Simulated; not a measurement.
AlCu3: single-point calculation

AlCu3 (4 atoms in the cell), computed with DFT PBE, scalar-relativistic, plane waves, PAW, PAW set soft_1, no spin polarisation.

The structure derives from a Materials Project entry. Figures and captions count atoms from 1; the log counts them from 0 in places.

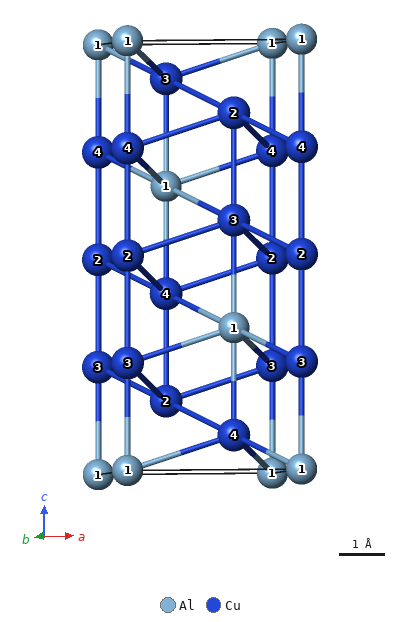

Fig. 1: The input geometry (ball-and-stick view of the cell 3 times as large as that of the calculation, set on its symmetry axes, seen at an oblique angle; atoms are numbered from 1 in the order of the input). An atom can appear more than once, as a periodic image. Near neighbours in the periodic cell (some may lie outside the picture): Al has 8 Cu at 2.43 to 2.57 Å; Cu has 8 Cu at 2.43 to 2.57 Å; Cu has 4 Al at 2.43 to 2.57 Å and 4 Cu at 2.43 to 2.57 Å.

Summary

```tsv
quantity	value
outcome	converged
space group (tolerance 0.01 Å)	R-3m (166)
electrons treated	60
free energy	−20413.6560 eV
Fermi energy	14.410 eV
gap on the k-point mesh	none (metallic)
pressure	0.73 GPa
largest force (length of the vector)	0.021 eV/Å
hardware	2 threads of Intel Xeon (Granite Rapids), 32 GiB of memory available, shared host
wall time	14 s (CPU time 28 s)
peak memory	0.76 GiB
```

Input
```yaml
crystal:
  lattice:
    - [-0.1172664197, 2.8691449478, 2.8691449478]
    - [2.8691449478, -0.1172664197, 2.8691449478]
    - [2.8691449478, 2.8691449478, -0.1172664197]
  atoms:
    - { symbol: Al, position: [0.0, 0.0, 0.0] }
    - { symbol: Cu, position: [0.5, 0.5, 0.5] }
    - { symbol: Cu, position: [0.25, 0.25, 0.25] }
    - { symbol: Cu, position: [0.75, 0.75, 0.75] }
basis:
  ecutwfc: 520.0
kpoints:
  mp_grid: { grid: [14, 14, 14] }
hamiltonian:
  xc: pbe
  pseudopotentials: { kind: paw, paw: { folder: soft_1 } }
scf:
  occupations: { method: gaussian, width: 0.15 }
output:
  forces: true
  stress: true
  eigenvalues: true
  write_density: true
  write_potential: true
  elf: true
  volumetric_format: npy
```

Launch command:
```bash
dft run input.yaml --threads 2 --pin off --max-ram 4096MiB --backend cpu --events-out ev --progress --plain --runs-dir out
```

Log
```
Engine: dft, x86_64-unknown-linux-gnu
Pseudopotentials: kind: paw
Pseudopotential: Al, paw, valence charge 3, recommended cutoff 420 eV (normal), [file]
Pseudopotential: Cu, paw, valence charge 19, recommended cutoff 420 eV (normal), [file]
Functional definition: PBE
  parameter kappa = 0.804
  parameter beta = 0.06672455060314922
  exchange = pbe_x(kappa = kappa, mu = beta*pi^2/3)
  correlation = pbe_c(beta = beta)
Crystal: 4 atoms, lattice volume = 50.132 Å³
Basis set: ecut = 520 eV, 1351 PW (Γ), exchange–correlation on 64×64×64 points (8 copies of the dense FFT grid, shifted against one another)
Bands: 36, of which v1, the nominal top of the filled ones, is band 30 counted from 1 (29 counted from 0)
Symmetry: 12 space group operations
Space group: R-3m (ITA 166), of the structure as read, at distance tolerance 3.7e-5 Å
k-points: 288 of 2744
Non-local potential: Al, projectors of the file, l = 0: 2, l = 1: 2, l = 2: 1
Non-local potential: Cu, projectors of the file, l = 0: 3, l = 1: 2, l = 2: 3, l = 3: 1
PAW form: soft (Blöchl's): semilocal exchange-correlation on the pseudo side does not see the compensation charge
PAW one-centre angular grid: Al, 110 points (default); XC on 64 Gauss nodes
PAW one-centre angular grid: Cu, 590 points (default); XC on 64 Gauss nodes
Initial density: superposition of atomic densities (chi_scale 0.1, normalization cell, long waves kept (reshape's long-wave potential 0.00 eV rms))
Initial wavefunctions: pseudopotential atomic-orbital guess
Functional: x = pbe(κ = 0.804, μ = 0.2195149727645171), c = pbe(β = 0.06672455060314922)
SCF iter   1: F=—  HF=-20417.888661 eV  |F-HF|=—  |Δ(HF+E_count)|=         —  Δρ=2.86e-1  dr2=2.69e1  ethr=3.10e-3  ⟨swp⟩=4.6  Hψ=34564  notcnv=0
preconditioner: auto → Kerker (q_TF=auto, 2.811 Å⁻¹)  [metal: Δε(μ)=0.007 eV  Ē_g=7.389 eV  σ=0.150 eV  W_gap=0.03  n_scr=14 (ndim 8)  ℏωp=31.5 eV  f_vac=0.000  D(μ)=1.69/eV (n_scr^D=14)]
SCF iter   2: F=—  HF=-20414.442675 eV  |F-HF|=—  |Δ(HF+E_count)|=    3.45e0  Δρ=7.64e-2  dr2=2.68e0  ethr=3.10e-3  ⟨swp⟩=2.0  Hψ=22251  notcnv=0  defer=356
SCF iter   3: F=—  HF=-20413.801527 eV  |F-HF|=—  |Δ(HF+E_count)|=   6.41e-1  Δρ=4.89e-2  dr2=1.11e0  ethr=3.10e-3  ⟨swp⟩=2.0  Hψ=13887  notcnv=0  defer=367
SCF iter   4: F=—  HF=-20413.620579 eV  |F-HF|=—  |Δ(HF+E_count)|=   1.81e-1  Δρ=1.01e-2  dr2=5.57e-2  ethr=1.86e-3  ⟨swp⟩=2.0  Hψ=15265  notcnv=0  defer=367
SCF iter   5: F=—  HF=-20413.658232 eV  |F-HF|=—  |Δ(HF+E_count)|=   3.77e-2  Δρ=6.99e-3  dr2=1.37e-2  ethr=9.28e-5  ⟨swp⟩=2.0  Hψ=18915  notcnv=0  defer=371
SCF iter   6: F=—  HF=-20413.654891 eV  |F-HF|=—  |Δ(HF+E_count)|=   3.34e-3  Δρ=1.35e-3  dr2=6.22e-4  ethr=2.28e-5  ⟨swp⟩=2.0  Hψ=17943  notcnv=0  defer=371
SCF iter   7: F=—  HF=-20413.655993 eV  |F-HF|=—  |Δ(HF+E_count)|=   1.10e-3  Δρ=5.42e-4  dr2=1.69e-4  ethr=1.04e-6  ⟨swp⟩=2.0  Hψ=18617  notcnv=0  defer=371
SCF iter   8: F=—  HF=-20413.655957 eV  |F-HF|=—  |Δ(HF+E_count)|=   3.53e-5  Δρ=1.25e-4  dr2=1.16e-5  ethr=2.82e-7  ⟨swp⟩=2.0  Hψ=14186  notcnv=0  defer=371
SCF iter   9: F=—  HF=-20413.655959 eV  |F-HF|=—  |Δ(HF+E_count)|=   1.54e-6  Δρ=3.39e-5  dr2=6.95e-7  ethr=1.93e-8  ⟨swp⟩=2.0  Hψ=15035  notcnv=0  defer=371
SCF iter  10: F=—  HF=-20413.655958 eV  |F-HF|=—  |Δ(HF+E_count)|=   2.76e-7  Δρ=8.28e-6  dr2=2.13e-8  ethr=1.67e-10  ⟨swp⟩=12.3  Hψ=71600  notcnv=0
SCF iter  11: F=-20413.655958 eV  HF=-20413.655958 eV  |F-HF|=1.86e-8  |Δ(HF+E_count)|=   6.56e-9  Δρ=4.72e-6  dr2=6.90e-9  ethr=3.54e-11  ⟨swp⟩=6.0  Hψ=53571  notcnv=0
SCF 1 converged in 11 iterations: F = -20413.655958 eV  dr2 = 6.90e-9
  greatest PAW one-centre occupation: 0.999 electrons in one spin orbital (limit 2), on the Cu atom at site 1 (counted from 0), in its partial waves of l = 0
```

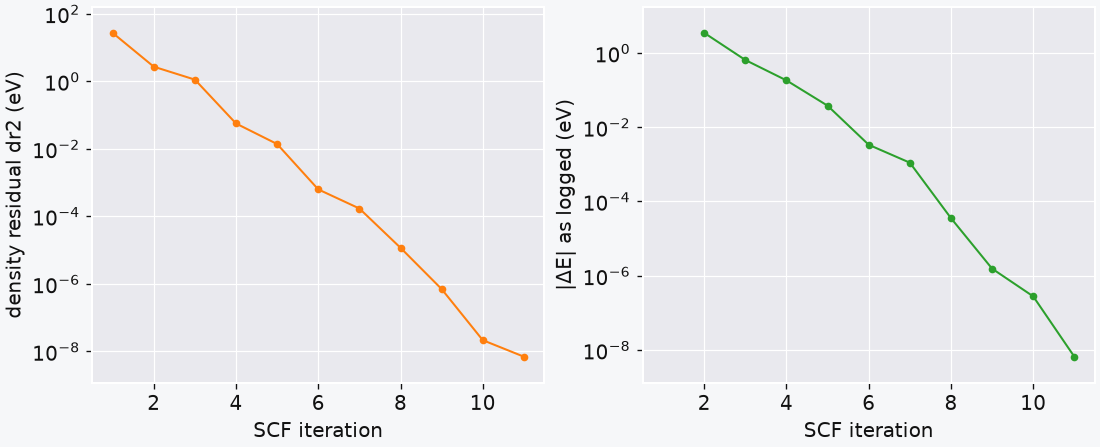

Fig. 2: Convergence of the self-consistent field: density residual dr2 and size of the energy change against the SCF iteration. The residual falls at every step.

```
SCF converged after 11 iterations
Free energy (F): -20413.655958 eV
Harris-Foulkes:  -20413.655958 eV  (|F-HF|=1.86e-8)
Internal energy: -20413.643693 eV  (E = F + TS)
E sigma→0 (E₀):  -20413.649826 eV
Entropy (-TS):   -0.012265 eV (-3.066 meV/atom)
Fermi energy:    14.409589 eV
--- Per-component energies (eV) ---
  E_band       = -1209.474560
  E_kinetic    = 808.092785
  E_local      = -15462.609506  (includes V_loc(G=0)·N_el)
  E_nonlocal   = 2678.573782
  E_hartree    = 6645.353949
  E_xc         = -245.669777
  E_vxc        = -297.791748  (∫ρ·V_xc dr)
  E_paw        = -5913.587790  (= ΣΔE_a)
  E_vpaw       = -2226.452070  (= ΣTr[D̂ρ^β])
  E_aug_tail   = 0.001071  (compensation charges beyond the density's cutoff)
  E_ewald      = -8923.798206
  E_smearing   = -0.012265  (= −TS)
  E_closure    = -0.000000  (closes the sum)
  Σ components = -20413.655958   (vs F -20413.655958, Δ=0.00e0)
--- Forces (eV/Å), atoms counted from 1 ---
  atom   1  Al     0.00000000    -0.00000000     0.00000000
  atom   2  Cu     0.00000000    -0.00000000    -0.00000000
  atom   3  Cu    -0.01230768    -0.01230768    -0.01230768
  atom   4  Cu     0.01230768     0.01230768     0.01230768
  max |Σ_I F_I| component: 5.20e-18 eV/Å
--- Stress (GPa, compression-positive) ---
        0.731610       4.757613       4.757613
        4.757613       0.731610       4.757613
        4.757613       4.757613       0.731610
  P = ⅓ Tr σ = 0.7316 GPa (7.316 kbar)
--- Band table (eV; the first three rows and the last of 288) ---
  k-point 0: bands = ["-98.7349", "-98.7330", "-98.4180", "-56.1386", "-56.1345", "-56.0915", "-56.0915", "-56.0834", "-56.0834", "-55.8057", "-55.7787", "-55.7787", "4.0330", "9.8659", "9.8659", "9.9178", "9.9178", "9.9640", "10.6088", "10.7927", "10.7927", "11.6578", "11.6578", "11.7636", "11.8526", "11.8526", "11.9983", "11.9983", "17.8293", "17.8293", "18.1142", "18.2108", "18.2108", "18.4793", "19.6531", "20.5253"]
  k-point 1: bands = ["-98.7349", "-98.7330", "-98.4180", "-56.1386", "-56.1345", "-56.0915", "-56.0914", "-56.0835", "-56.0834", "-55.8057", "-55.7788", "-55.7787", "4.0998", "9.8304", "9.8509", "9.8933", "9.9788", "10.0051", "10.6092", "10.7841", "10.7895", "11.6147", "11.6187", "11.7030", "11.8760", "11.8890", "11.9903", "11.9973", "16.6745", "17.5364", "17.7530", "18.5689", "18.7196", "18.9911", "19.8842", "20.6147"]
  k-point 2: bands = ["-98.7348", "-98.7331", "-98.4181", "-56.1387", "-56.1346", "-56.0915", "-56.0912", "-56.0838", "-56.0835", "-55.8056", "-55.7788", "-55.7787", "4.2993", "9.8037", "9.8049", "9.8468", "10.0787", "10.0951", "10.6106", "10.7606", "10.7607", "11.4979", "11.5311", "11.5934", "11.9149", "11.9312", "11.9712", "11.9970", "15.3563", "17.2035", "17.4166", "18.7428", "18.9859", "19.1648", "20.1120", "20.5033"]
  k-point 287: bands = ["-98.7339", "-98.7339", "-98.4182", "-56.1381", "-56.1347", "-56.0890", "-56.0890", "-56.0869", "-56.0869", "-55.8063", "-55.7779", "-55.7779", "7.1943", "7.6298", "9.9793", "9.9793", "10.2581", "10.5184", "10.5184", "10.7177", "10.7177", "11.0701", "11.0830", "11.0830", "11.8072", "11.8072", "12.0523", "12.0523", "12.3053", "16.7069", "16.7069", "16.8993", "16.8993", "17.2257", "19.1402", "24.8596"]
```

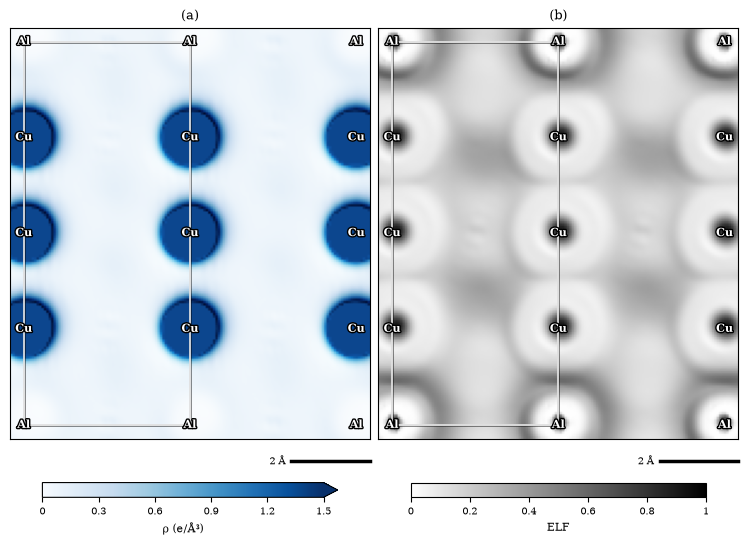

Fig. 3: (a) valence pseudo-density; (b) ELF on the (100) plane of the conventional cell. Atoms in the plane: Al and Cu. Cu–Cu (2.43 Å): the density is about 0.33 e/Å³ at the midpoint; the ELF is about 0.20 at the midpoint; no localised pair between them. Al–Cu (2.43 Å): the density is about 0.32 e/Å³ at the midpoint; the ELF is about 0.45 at the midpoint, as expected for nearly free electrons, as in a simple metal. Away from the nuclei the density in this plane falls to 0.17 e/Å³ at its lowest. The strong features right at Cu lie inside the PAW spheres (semicore, d or f shells) and say nothing about bonding. The fields are those of the smooth PAW valence density.

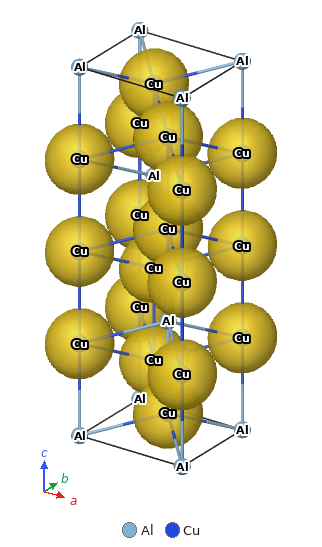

Fig. 4: Isosurface of the valence pseudo-density at 0.6 e/Å³ (yellow), seen slightly off an axis. Sticks mark near contacts. The outline is the cell set on symmetry axes. At this value the density breaks into separate islands; it holds about 80 % of the electrons treated as valence (semicore included). It is pinched off along the Cu–Cu (2.43 Å), Al–Cu (2.43 Å), Cu–Cu (2.57 Å) and Al–Cu (2.57 Å) contacts. On the grid the lowest density along these lines, outside the cores, is 0.33 e/Å³ (Cu–Cu, 2.43 Å), 0.26 e/Å³ (Al–Cu, 2.43 Å), 0.26 e/Å³ (Cu–Cu, 2.57 Å) and 0.22 e/Å³ (Al–Cu, 2.57 Å).
